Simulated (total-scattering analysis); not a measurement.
# Pair distribution function of liquid CdTe

800 atoms of liquid CdTe at 1800 K were simulated by classical molecular dynamics, Stillinger-Weber II-VI potential (Zhou et al., Phys. Rev. B 88, 085309 (2013)). The density is 6.23 g/cm³, the mean pressure 3.4 GPa at fixed volume. All curves are averages over 8.4 ps. How it was made: 800 atoms placed at random at 6.23 g/cm³, melted at 2600 K for 8 ps, cooled at 50 K/ps. Whether it lies above its melting point isn't tested.

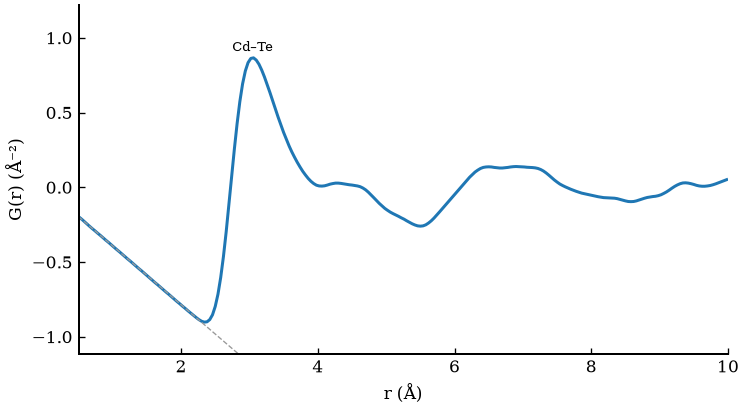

Here the peak at 3.05 Å comes mainly from Cd–Te pairs. Each Cd has 4.9 Te neighbours up to 4.02 Å, the first minimum of that pair's own function. The dashed line is −4πρ₀r, with 0.0312 atoms per Å³; G(r) runs along it at small r, where there are no pairs. The curve includes the broadening of a measurement up to Q = 20 Å⁻¹ with a Lorch window. It is the one for X-rays.

The run (LAMMPS, dynamics of 91800 steps in all, CdTe, 800 atoms) took 2.8 min on 1 thread of Arm Neoverse V1, shared host.
